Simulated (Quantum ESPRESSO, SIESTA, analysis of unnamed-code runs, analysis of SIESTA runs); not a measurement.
# Levels of V_S in K2S (Fm-3m), rung by rung (SIESTA), part 3 of 5

Question: at which Fermi levels does V_S in K2S (Fm-3m) change its charge, and how much of the answer depends on the basis and the mesh? The model is a cell of 54 host atoms with 1 S taken out.

SIESTA 5.4.2; SIESTA numerical-orbital DFT, PBEsol, DZP basis, PseudoDojo 0.4.1 potentials converted to PSML; charged supercells in a uniform background, point-charge correction with alignment at far sites.

So far. Step 2 (Band edges): The gap at this level is 2.10 eV. Step 3 (Relaxing each charge state): Against the host's sites the lattice moves most at charge +1 (0.24 Å); the smallest move among the states is 0.12 Å.

## (4) Corrections and levels

A charged cell interacts with its images and the background. The point-charge term, screened by the static dielectric constant, takes that out, and the potential far from the defect is aligned with the host's. Chemical potentials: K (bcc) and S (S12 rings, Pnnm; not the stable S8 form), run alike.

By state, in eV; the first energy still holds the atoms taken out or put in:

```
charge  moment (μB)  energy over the host, electrons at the valence top  point-charge term  potential shift at far sites  its spread  correction
    −1            1                                             305.778              0.267                         0.116       0.063       0.150
     0            0                                             303.087              0.000                             -           -       0.000
    +1            1                                             301.411              0.267                         0.051       0.014       0.318
```

Potentials at atomic sites for charge −1, some of the atoms; distances and the model charge refer to the site on which the defect was built:

```
atom  distance from that site (Å)  potential less the host's (eV)  point-charge model (eV)
 K17                        3.297                          -0.149                    0.214
 K35                        3.315                          -0.161                    0.188
 S27                        5.244                          -0.009                   -0.024
 S15                        5.251                          -0.014                   -0.025
 K34                        6.146                           0.027                   -0.017
 K49                        6.153                           0.061                   -0.086
 K32                        6.156                           0.064                   -0.081
 K29                        6.162                           0.056                   -0.087
  S6                        7.413                           0.035                   -0.115
 K19                        8.076                           0.078                   -0.125
 S33                        9.076                           0.062                   -0.127
```

Over the charge states the far sites scatter by a standard deviation of up to 0.06 eV about the model once its mean shift is taken off, which is the uncertainty of the alignment.

Limit set by the element alone; other compounds of these elements are not counted. Chemical potentials from the elements' reference states: K 0.00 eV, S -3.03 eV. Formation energies (K-rich), with the Fermi level at the valence top and at the conduction bottom (gap 2.10 eV):

```
charge  at valence top (eV)  at conduction bottom (eV)  correction included (eV)
    +1                -0.74                       1.36                      0.32
     0                 0.62                       0.62                      0.00
    −1                 3.46                       1.36                      0.15
```

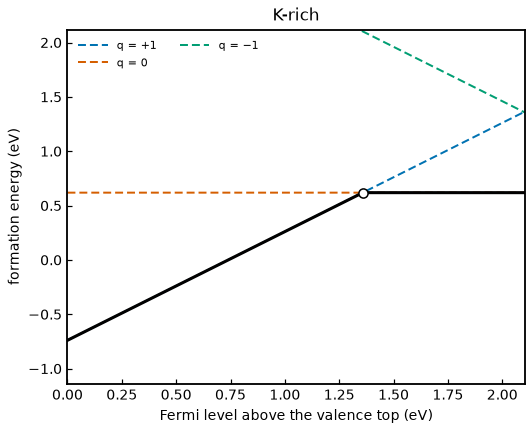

Formation energy against Fermi level; the thick line follows the lowest charge state and circles mark the transition levels.

Limit set by the element alone; other compounds of these elements are not counted. Chemical potentials from the elements' reference states: S 0.00 eV, K -1.52 eV. Formation energies (S-rich), with the Fermi level at the valence top and at the conduction bottom (gap 2.10 eV):

```
charge  at valence top (eV)  at conduction bottom (eV)  correction included (eV)
    +1                 2.30                       4.40                      0.32
     0                 3.65                       3.65                      0.00
    −1                 6.50                       4.39                      0.15
```

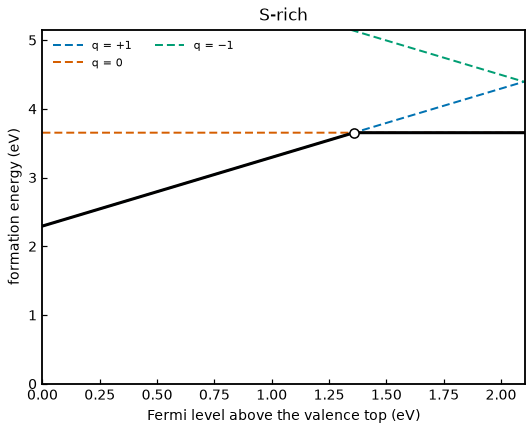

Formation energy against Fermi level; the thick line follows the lowest charge state and circles mark the transition levels.

So at this level: (+1/0) at 1.36 eV (1.68 without the correction) and (0/−1) at 2.84 eV (2.69 without the correction), in a gap of 2.10 eV. (0/−1) lies outside the gap, so the charge beyond is not the lowest at any Fermi level in the gap, within the error of the correction.

## (5) SIESTA, PBEsol, DZP, mesh 300 Ry, energy shift 0.02 Ry, with orbitals at the vacancy, k = ¼

The orbitals' energy shift goes from 0.005 to 0.02 Ry on the same structures. A larger shift confines the orbitals more: the run is cheaper, and the tails that carry anions and vacancy electrons are cut.

Input file defect.fdf:

```
SystemName                      K36S17
SystemLabel                     defect
NumberOfSpecies                 3
NumberOfAtoms                   54
%block ChemicalSpeciesLabel
  1   19 K
  2   16 S
  3  -16 S_ghost
%endblock ChemicalSpeciesLabel
LatticeConstant                 1.0 Ang
%block LatticeVectors
     0.000000000     7.413878000     7.413878000
    11.120817000     0.000000000    11.120817000
    11.120817000    11.120817000     0.000000000
%endblock LatticeVectors
AtomicCoordinatesFormat         Fractional
%block AtomicCoordinatesAndAtomicSpecies
     0.375404276     0.249985096     0.250242720  1
     0.123813947     0.082415033     0.083827519  1
     0.000165298    -0.000111458    -0.000004811  2
[... 1 atom line left out ...]
     0.125293605     0.082726791     0.416325572  1
[... 8 atom lines left out ...]
     0.124283877     0.417974012     0.416091417  1
[... 3 atom lines left out ...]
     0.000793579     0.332999050     0.666524636  2
[... 13 atom lines left out ...]
     0.626102089     0.082866798     0.416092586  1
[... 3 atom lines left out ...]
     0.500305710    -0.000470964     0.666563302  2
[... 8 atom lines left out ...]
     0.875087033     0.916464276     0.250072499  1
[... 8 atom lines left out ...]
     0.500000000     0.333333333     0.666666667  3
%endblock AtomicCoordinatesAndAtomicSpecies
%block kgrid.MonkhorstPack
    1   0   0  0.25
    0   1   0  0.25
    0   0   1  0.25
%endblock kgrid.MonkhorstPack
XC.Functional                   GGA
XC.Authors                      PBEsol
PAO.BasisSize                   DZP
PAO.EnergyShift                 0.02 Ry
Mesh.Cutoff                     300 Ry
NetCharge                       -1.0
Spin                            polarized
%block DM.InitSpin
     7   0.200
    13   0.200
    17   0.200
    31   0.200
    41   0.200
%endblock DM.InitSpin
Spin.Fix                        true
Spin.Total                      1.0
OccupationFunction              FD
ElectronicTemperature           0.01 eV
MaxSCFIterations                150
SCF.MustConverge                true
SCF.Mixer.Method                Pulay
SCF.Mixer.Weight                0.1
SCF.Mixer.History               10
SCF.DM.Tolerance                1.0e-4
SCF.H.Tolerance                 1.0e-3 eV
WriteForces                     true
Charge.Mulliken                 end
SaveRho                         true
SaveElectrostaticPotential      true
Charge.Hirshfeld                end
Charge.Voronoi                  end
```

Run with:

```sh
> OMP_NUM_THREADS=1 siesta defect.fdf > defect.out
```

Output:

```text
Version         : 5.4.2

                           ***********************
                           *  WELCOME TO SIESTA  *
                           ***********************

[...]
reinit: Reading from file defect.fdf

reinit: -----------------------------------------------------------------------
reinit: System Name: K36S17
reinit: -----------------------------------------------------------------------
reinit: System Label: defect
reinit: -----------------------------------------------------------------------

[...]
initatom: Reading input for the pseudopotentials and atomic orbitals ----------
Species number:   1 Atomic number:   19 Label: K
Species number:   2 Atomic number:   16 Label: S
Species number:   3 Atomic number:  -16 Label: S_ghost (floating PAOs)

[... pseudopotential checks and orbital generation ...]

prinput: Basis input

PAO.BasisType split

%block ChemicalSpeciesLabel
    1   19 K                       # Species index, atomic number, species label
    2   16 S                       # Species index, atomic number, species label
    3  -16 S_ghost                 # Species index, atomic number, species label
%endblock ChemicalSpeciesLabel

%block PAO.Basis                 # Define Basis set
# WARNING: This information might be incomplete!
K                     4                    # Species label, number of l-shells
 n=3   0   1                         # n, l, Nzeta
   3.247
   1.000
 n=4   0   2                         # n, l, Nzeta
   9.041      7.167
   1.000      1.000
 n=3   1   1                         # n, l, Nzeta
   3.737
   1.000
 n=4   1   1                         # n, l, Nzeta
   9.041
   1.000
S                     2                    # Species label, number of l-shells
 n=3   0   2                         # n, l, Nzeta
[...]
siesta:         Exch. =   -7071.714978
siesta:         Corr. =    -621.393050
siesta:   Exch.-corr. =   -7693.108028
siesta:  Ion-electron =  -29093.667884
siesta:       Ion-ion =  -18070.386860
siesta:         Total =  -34465.424755
siesta:      Fermi_up =      -2.202413
siesta:      Fermi_dn =      -3.130801
[...]
siesta: Atomic forces (eV/Ang):
siesta:      1   -0.001563    0.009468   -0.005625
siesta:      2   -0.023559   -0.020198   -0.038075
siesta:      3   -0.000482    0.008050   -0.009955
[...]
siesta:     53    0.034439   -0.001631    0.030678
siesta:     54    0.000718   -0.002443   -0.000055
siesta: ----------------------------------------
siesta:    Tot   -0.004676    0.003804   -0.001369
[...]
siesta: Stress tensor (static) (eV/Ang**3):
siesta:     0.007517   -0.000014   -0.000017
siesta:    -0.000014    0.008095   -0.000163
siesta:    -0.000017   -0.000163    0.008104
[...]
siesta: Cell volume =       1833.786703 Ang**3
[...]
siesta: Pressure (static):
siesta:                Solid            Molecule  Units
siesta:          -0.00008610         -0.00009593  Ry/Bohr**3
siesta:          -0.00790531         -0.00880829  eV/Ang**3
siesta:         -12.66569987        -14.11244039  kBar
[...]
mulliken: Qtot =      214.000

[...]
mulliken: Qtot =      213.000

Mulliken Atomic Populations:
Atom #   charge [q] valence [e]      Sz [e]  Species
     1     0.093129    8.906871    0.013707  K
     2     0.106165    8.893835    0.020451  K
     3    -0.262083    6.262083   -0.001553  S
     4     0.060281    8.939719    0.049209  K
[...]
6    -0.259812    6.259812    0.002182  S
[...]
9    -0.255553    6.255553    0.006733  S
[...]
50    -0.258444    6.258444    0.008887  S
    51     0.104354    8.895646    0.020500  K
    52     0.094340    8.905660    0.013735  K
    53    -0.256528    6.256528    0.002613  S
    54     5.988190    0.011810    0.020652  S_ghost
 Total     5.000000                1.000000

[...]
Job completed
```

On the kept structures the largest force at this level is 0.15 eV/Å, so they are not at rest here, and a relaxation would lower the states by unlike amounts.

By state, in eV; the first energy still holds the atoms taken out or put in:

```
charge  moment (μB)  energy over the host, electrons at the valence top  point-charge term  potential shift at far sites  its spread  correction
    −1            1                                             304.360              0.267                         0.100       0.064       0.167
     0            0                                             302.023              0.000                             -           -       0.000
    +1            1                                             300.593              0.267                         0.026       0.013       0.293
```

Against the first level the gap goes from 2.10 to 1.73 eV, and the level that moves most, (0/−1), from 2.84 to 2.50 eV; counted from the conduction bottom it moves by 0.03 eV, so it follows the conduction band more closely, by this count alone (no common zero is set between the two levels of method).

## (6) SIESTA, PBEsol, DZP, mesh 300 Ry, energy shift 0.01 Ry, with orbitals at the vacancy, k = ¼

The orbitals' energy shift goes from 0.005 to 0.01 Ry on the same structures. A larger shift confines the orbitals more: the run is cheaper, and the tails that carry anions and vacancy electrons are cut.

defect.fdf: that of step 5 with these lines changed.

```diff
@@ -43,3 +43,3 @@
 PAO.BasisSize                   DZP
-PAO.EnergyShift                 0.02 Ry
+PAO.EnergyShift                 0.01 Ry
 Mesh.Cutoff                     300 Ry
```

Output:

```text
Version         : 5.4.2

                           ***********************
                           *  WELCOME TO SIESTA  *
                           ***********************

[...]
reinit: Reading from file defect.fdf

reinit: -----------------------------------------------------------------------
reinit: System Name: K36S17
reinit: -----------------------------------------------------------------------
reinit: System Label: defect
reinit: -----------------------------------------------------------------------

[...]
initatom: Reading input for the pseudopotentials and atomic orbitals ----------
Species number:   1 Atomic number:   19 Label: K
Species number:   2 Atomic number:   16 Label: S
Species number:   3 Atomic number:  -16 Label: S_ghost (floating PAOs)

[... pseudopotential checks and orbital generation ...]

prinput: Basis input

PAO.BasisType split

%block ChemicalSpeciesLabel
    1   19 K                       # Species index, atomic number, species label
    2   16 S                       # Species index, atomic number, species label
    3  -16 S_ghost                 # Species index, atomic number, species label
%endblock ChemicalSpeciesLabel

%block PAO.Basis                 # Define Basis set
# WARNING: This information might be incomplete!
K                     4                    # Species label, number of l-shells
 n=3   0   1                         # n, l, Nzeta
   3.483
   1.000
 n=4   0   2                         # n, l, Nzeta
  10.012      7.733
   1.000      1.000
 n=3   1   1                         # n, l, Nzeta
   4.057
   1.000
 n=4   1   1                         # n, l, Nzeta
  10.012
   1.000
S                     2                    # Species label, number of l-shells
 n=3   0   2                         # n, l, Nzeta
[...]
Res    0.011376    sqrt( Sum f_i^2 / 3N )
   Max    0.031567    constrained
[...]
Stress tensor Voigt[x,y,z,yz,xz,xy] (kbar):        5.38        5.42        5.43        0.47       -0.12       -0.16
(Free)E + p*V (eV/cell)   -34506.0825
Target enthalpy (eV/cell)   -34499.8901
[...]
siesta: Final energy (eV):
siesta:  Band Struct. =   -7758.001192
siesta:       Kinetic =   11866.457438
siesta:       Hartree =    8417.208541
siesta:         Exch. =   -7060.831785
siesta:         Corr. =    -621.311558
siesta:   Exch.-corr. =   -7682.143343
siesta:  Ion-electron =  -29266.837182
siesta:       Ion-ion =  -17834.575573
siesta:         Total =  -34499.890119
siesta:      Fermi_up =      -2.853432
siesta:      Fermi_dn =      -3.862810
[...]
siesta: Stress tensor (static) (eV/Ang**3):
siesta:     0.003361   -0.000098   -0.000077
siesta:    -0.000098    0.003384    0.000292
siesta:    -0.000077    0.000292    0.003386
[...]
siesta: Cell volume =       1833.786703 Ang**3
[...]
siesta: Pressure (static):
siesta:                Solid            Molecule  Units
siesta:          -0.00003678         -0.00004199  Ry/Bohr**3
siesta:          -0.00337683         -0.00385531  eV/Ang**3
siesta:          -5.41027896         -6.17688988  kBar
[...]
mulliken: Qtot =      214.000

[...]
mulliken: Qtot =      213.000

Mulliken Atomic Populations:
Atom #   charge [q] valence [e]      Sz [e]  Species
     1     0.242823    8.757177    0.011024  K
     2     0.275788    8.724212    0.028030  K
     3    -0.605405    6.605405   -0.003943  S
     4     0.190774    8.809226    0.045300  K
[...]
6    -0.601469    6.601469    0.000042  S
[...]
9    -0.594222    6.594222    0.004823  S
[...]
50    -0.596695    6.596695    0.007186  S
    51     0.274620    8.725380    0.027902  K
    52     0.245167    8.754833    0.011038  K
    53    -0.593423    6.593423    0.000612  S
    54     5.982775    0.017225    0.022524  S_ghost
 Total     5.000000                1.000000

[...]
Job completed
```

On the kept structures the largest force at this level is 0.06 eV/Å, so they are close to rest here too.

By state, in eV; the first energy still holds the atoms taken out or put in:

```
charge  moment (μB)  energy over the host, electrons at the valence top  point-charge term  potential shift at far sites  its spread  correction
    −1            1                                             305.402              0.267                         0.110       0.064       0.157
     0            0                                             302.782              0.000                             -           -       0.000
    +1            1                                             301.159              0.267                         0.043       0.014       0.310
```

Against the first level the gap goes from 2.10 to 2.03 eV, and the level that moves most, (0/−1), from 2.84 to 2.78 eV.

(Continued in part 4 of 5.)

[Logs are printed without paths, hosts, clocks, repeated set-up lines and the standing remarks that a program may print on its own settings, such as how far it seeks lower states.]

[Hosts, paths, dates, database ids (printed as entryN), source tags and the programs' standing remarks are cut or masked in the printed files.]

[For some hosts the program warned that the k-mesh of the response run may be too coarse for force constants and the static dielectric constant; such warnings are not shown here.]

[Charge tables in the logs are Mulliken or Hirshfeld populations, whose sizes and signs can differ; where basis functions stand at a vacancy, SIESTA counts their charge against the missing atom's valence.]

[In relaxation paths of CP2K, step 0 can be the structure after the first move, since the trajectory file begins there, and the last row can be the final structure solved once more.]

[This study's Quantum ESPRESSO runs used version 7.5.]
